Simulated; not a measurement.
# GeH4+ (doublet): one geometry, many settings at scale of all distances = 2.014

Aim: run GeH4+ (doublet) at one geometry under a spread of methods and options, and see what each costs and gives.

Computed with an electronic-structure code, Gaussian basis. Level: the settings change from run to run.

13 further runs of the same task are left out: 10 that didn't finish, 3 set aside as unsound or not needed.

## 1. The system

The geometry derives from a PBE0/def2-TZVP stationary point (not a proven minimum). All distances are scaled together. No spin-orbit coupling is included. The filled d shell of Ge may be among the frozen orbitals whatever the setting's name suggests; the logs give the count.

5 atoms, charge 1, spin multiplicity 2.

Atoms are counted from 1 here; the program's logs count them from 0.

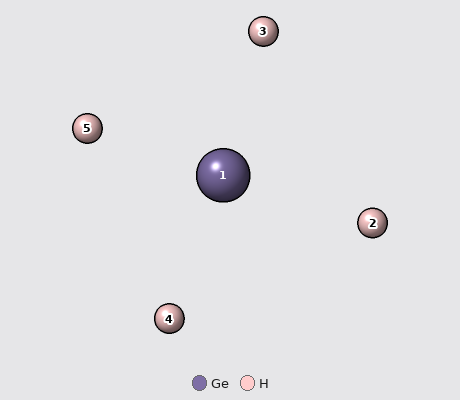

The structure; germanium purple, hydrogen pink; atoms are numbered from 1 in the order of the file.

Coordinates:

```
Ge    0.00000    0.00000    0.00000
H     1.13047    2.08233    2.07964
H    -1.14770   -2.07380    2.07872
H    -1.12628    2.07607   -2.08815
H     1.14352   -2.08460   -2.07021
```

## 2. NEVPT2(5,5)/6-31G

in.yaml reads:

```yaml
crystal:
  periodic: [false, false, false]
  atoms:
    - {symbol: Ge, position_ang: [0.000000, 0.000000, 0.000000]}
    - {symbol: H, position_ang: [1.130465, 2.082326, 2.079638]}
    - {symbol: H, position_ang: [-1.147704, -2.073795, 2.078720]}
    - {symbol: H, position_ang: [-1.126277, 2.076066, -2.088151]}
    - {symbol: H, position_ang: [1.143515, -2.084596, -2.070207]}
basis:
  gaussian: {orbitals: 6-31G}
total_charge: 1
magnetization: {spin_polarized: false, initial_magnetization: 1}
correlation: {method: sc_nevpt2, electrons: valence, active_space: {window: {electrons: 5, orbitals: 5}}}
accuracy: high
```

Command:

```
dft run in.yaml --threads 1 --pin off --events-out ev --progress --plain --max-ram 2393MiB
```

Standard output:

```text
Functional definition: HF
  name "HF"
  cite "Fock, Z. Phys. 61, 126 (1930) doi:10.1007/BF01340294"
  parent pbe
  exchange = exact_x
  correlation = 0
591 factors; integrals over basis functions are off by at most 7.8e-9 eV
mean field evaluation 1: about -56501.1618 eV, gradient 4.0e0 eV
mean field evaluation 2: about -56501.1678 eV, gradient 4.0e0 eV
mean field evaluation 4: about -56501.3903 eV, gradient 8.9e-1 eV
mean field evaluation 8: about -56501.4069 eV, gradient 7.3e-2 eV
mean field evaluation 16: about -56501.4071 eV, gradient 5.2e-4 eV
mean field evaluation 32: about -56501.3981 eV, gradient 4.8e-1 eV
mean field evaluation 64: about -56500.1692 eV, gradient 9.7e-9 eV
mean field evaluation 96: about -56500.1692 eV, gradient 1.8e-3 eV
mean field evaluation 128: about -56501.8235 eV, gradient 7.7e-1 eV
mean field evaluation 160: about -56502.7892 eV, gradient 1.9e-2 eV
mean field evaluation 192: about -56502.1858 eV, gradient 2.4e0 eV
mean field evaluation 224: about -56501.4031 eV, gradient 4.1e-1 eV
mean field evaluation 256: about -56502.5744 eV, gradient 3.3e0 eV
mean field -56503.23145067 eV, -2076.4554565464 hartree, gradient 2.2e-8 eV, S^2 0.750000; 14 other end points of the search recorded, 0 dependent functions left out
reference -56501.51989814 eV, -2076.3925581508 hartree; 18, 17 occupied and 19, 20 virtual orbitals, 591 factors
state -56510.53949249 eV, -2076.7240221298 hartree
state -56510.53949249 eV, -2076.7240221298 hartree; corrected -56515.32782513 eV, -2076.8999901085 hartree
Total energy: -56515.32782513 eV, -2076.8999901085 hartree
```

Run time: 4.8 s. Hardware: 1 thread of Arm Neoverse V2, shared host.

From the report: 28 determinants; active occupations 1.42, 1.01, 1.00, 0.99, 0.58.

## 3. CASCI(17,9)/STO-3G

in.yaml: that of step 2 with these lines changed.

```diff
@@ -9,6 +9,5 @@
 basis:
-  gaussian: {orbitals: 6-31G}
+  gaussian: {orbitals: STO-3G}
 total_charge: 1
 magnetization: {spin_polarized: false, initial_magnetization: 1}
-correlation: {method: sc_nevpt2, electrons: valence, active_space: {window: {electrons: 5, orbitals: 5}}}
-accuracy: high
+correlation: {active_space: {window: {electrons: 17, orbitals: 9}, fixed_orbitals: true}}
```

The command is unchanged.

Standard output, cut to the lines that bear on the results:

```text
Functional definition: HF
  name "HF"
  cite "Fock, Z. Phys. 61, 126 (1930) doi:10.1007/BF01340294"
  parent pbe
[...]
215 factors; integrals over basis functions are off by at most 9.3e-6 eV
[...]
mean field -55862.86440989 eV, -2052.9224018542 hartree, gradient 2.4e-6 eV, S^2 0.750000; 14 other end points of the search recorded, 0 dependent functions left out
reference -55862.86440989 eV, -2052.9224018542 hartree; 18, 17 occupied and 4, 5 virtual orbitals, 215 factors
state -55862.86440989 eV, -2052.9224018542 hartree
Total energy: -55862.86440989 eV, -2052.9224018542 hartree
```

It took 0.81 s on 1 thread of Arm Neoverse V2, shared host.

From the report: 6 determinants; active occupations 2.00, 2.00, 2.00, 2.00, 2.00, 2.00, 2.00, 2.00, 1.00. With so small a space the active step adds no correlation: the energy is the mean field's.

## 4. BCCD(T) on UHF/6-31G

in.yaml: that of step 3 with these lines changed.

```diff
@@ -9,5 +9,6 @@
 basis:
-  gaussian: {orbitals: STO-3G}
+  gaussian: {orbitals: 6-31G}
 total_charge: 1
-magnetization: {spin_polarized: false, initial_magnetization: 1}
-correlation: {active_space: {window: {electrons: 17, orbitals: 9}, fixed_orbitals: true}}
+magnetization: {spin_polarized: true, initial_magnetization: 1}
+hamiltonian: {pseudopotentials: {relativity: none}}
+correlation: {method: bccd_t, electrons: valence, diis_vectors: 2}
```

The command is unchanged.

Standard output, cut to the lines that bear on the results:

```text
Functional definition: HF
  name "HF"
  cite "Fock, Z. Phys. 61, 126 (1930) doi:10.1007/BF01340294"
  parent pbe
[...]
390 factors; integrals over basis functions are off by at most 5.3e-4 eV
[...]
mean field -56510.40377943 eV, -2076.7190347667 hartree, gradient 8.1e-7 eV, S^2 2.661633; 19 other end points of the search recorded, 0 dependent functions left out
determinant -56510.40377943 eV, -2076.7190347667 hartree, with singles and doubles -56515.16513603 eV, -2076.8940113944 hartree
determinant -56510.39254843 eV, -2076.7186220350 hartree, with singles and doubles -56515.15274812 eV, -2076.8935561469 hartree
determinant -56510.38737021 eV, -2076.7184317391 hartree, with singles and doubles -56515.11830702 eV, -2076.8922904599 hartree
determinant -56510.36705892 eV, -2076.7176853128 hartree, with singles and doubles -56515.09470444 eV, -2076.8914230811 hartree
[...]
determinant -56510.31982784 eV, -2076.7159496026 hartree, with singles and doubles -56515.05446767 eV, -2076.8899444070 hartree
determinant -56510.22769622 eV, -2076.7125638281 hartree, with singles and doubles -56515.11641744 eV, -2076.8922210192 hartree
determinant -56510.18249039 eV, -2076.7109025446 hartree, with no singles and doubles
determinant -56510.04731400 eV, -2076.7059349035 hartree, with singles and doubles -56514.75438561 eV, -2076.8789165946 hartree
9 core orbitals not correlated: weight in the atoms' cores, before any rotation towards them, 1.000 or more for the frozen orbitals, at most 0.000 for the correlated occupied ones
reference -56510.40377943 eV, -2076.7190347667 hartree; 9, 8 occupied and 19, 20 virtual orbitals, 390 factors
second order -4.78222725 eV of doubles, -0.00000000 eV of singles
cycle   1  -4.90855556 eV  change   -5.1e-2 eV  update   4.0e-2
[...]
cycle  95  -4.84293726 eV  change   -4.0e-6 eV  update   1.6e-5
perturbative correction -0.07940294 eV, -0.0029180042 hartree
Total energy: -56515.32611963 eV, -2076.8999274324 hartree
```

Wall time 25 s (1 thread of Arm Neoverse V2, shared host).

From the report: ⟨S²⟩ of the determinant 2.662 (pure doublet: 0.75); correlation -4.9223 eV; largest double amplitude 0.28. The determinant is far from a pure spin state, so its energy mixes those of several spin states (harmless only where they are near-degenerate, as at dissociation).

## 5. CCSD on UHF/def2-mTZVP

in.yaml: that of step 4 with these lines changed.

```diff
@@ -9,6 +9,7 @@
 basis:
-  gaussian: {orbitals: 6-31G}
+  gaussian: {orbitals: def2-mTZVP}
 total_charge: 1
 magnetization: {spin_polarized: true, initial_magnetization: 1}
-hamiltonian: {pseudopotentials: {relativity: none}}
-correlation: {method: bccd_t, electrons: valence, diis_vectors: 2}
+correlation: {method: ccsd, electrons: outside_noble_gas, diis_vectors: 1}
+accuracy: high
+scf: {lower_state_search: light}
```

The command is unchanged.

Standard output, cut to the lines that bear on the results:

```text
Functional definition: HF
  name "HF"
  cite "Fock, Z. Phys. 61, 126 (1930) doi:10.1007/BF01340294"
  parent pbe
[...]
814 factors; integrals over basis functions are off by at most 4.4e-9 eV
[...]
mean field -56519.42994998 eV, -2077.0507404161 hartree, gradient 2.1e-8 eV, S^2 2.673364; 23 other end points of the search recorded, 0 dependent functions left out
determinant -56519.42994998 eV, -2077.0507404161 hartree, with singles and doubles -56520.83325013 eV, -2077.1023107456 hartree
determinant -56519.41770505 eV, -2077.0502904232 hartree, with singles and doubles -56520.81921179 eV, -2077.1017948459 hartree
determinant -56519.41110363 eV, -2077.0500478255 hartree, with singles and doubles -56520.78577823 eV, -2077.1005661855 hartree
determinant -56519.39007060 eV, -2077.0492748762 hartree, with singles and doubles -56520.76058058 eV, -2077.0996401889 hartree
[...]
determinant -56519.34586626 eV, -2077.0476503966 hartree, with singles and doubles -56520.70619523 eV, -2077.0976415641 hartree
determinant -56519.26089298 eV, -2077.0445276861 hartree, with singles and doubles -56520.67149394 eV, -2077.0963663152 hartree
determinant -56519.21479959 eV, -2077.0428337853 hartree, with singles and doubles -56520.58878208 eV, -2077.0933267102 hartree
determinant -56519.08784889 eV, -2077.0381684331 hartree, with singles and doubles -56520.43667089 eV, -2077.0877367272 hartree
14 core orbitals not correlated: weight in the atoms' cores, before any rotation towards them, 1.000 or more for the frozen orbitals, at most 0.000 for the correlated occupied ones
reference -56519.42994998 eV, -2077.0507404161 hartree; 4, 3 occupied and 30, 31 virtual orbitals, 814 factors
second order -0.95671976 eV of doubles, -0.00000000 eV of singles
cycle   1  -1.42391251 eV  change   -4.0e-7 eV  update   6.9e-6
[...]
cycle 299  -1.42392275 eV  change   2.9e-10 eV  update  5.1e-10
Total energy: -56520.85387273 eV, -2077.1030686120 hartree
```

It took 38 s on 1 thread of Arm Neoverse V2, shared host.

From the report: ⟨S²⟩ of the determinant 2.673 (pure doublet: 0.75); correlation -1.4239 eV; T1 0.026; largest double amplitude 0.14. The determinant is far from a pure spin state, so its energy mixes those of several spin states (harmless only where they are near-degenerate, as at dissociation).

## 6. All runs side by side

```
                 level         correlated  functions  energy (eV)    time
     NEVPT2(5,5)/6-31G            valence         37  -56515.3278   4.8 s
    CASCI(17,9)/STO-3G                            22  -55862.8644  0.81 s
  BCCD(T) on UHF/6-31G            valence         37  -56515.3261    25 s
CCSD on UHF/def2-mTZVP  outside noble gas         48  -56520.8539    38 s
```

## 7. What came out

| quantity | value |
| --- | --- |
| runs | 4 |
| quickest | CASCI(17,9)/STO-3G, 0.81 s |
| slowest | CCSD on UHF/def2-mTZVP, 38 s |

What this shows: Total energies in different bases, with other cores or another treatment of relativity can't be set against each other. CCSD on UHF/def2-mTZVP took 46 times as long as CASCI(17,9)/STO-3G; the jobs differ in more than the method.
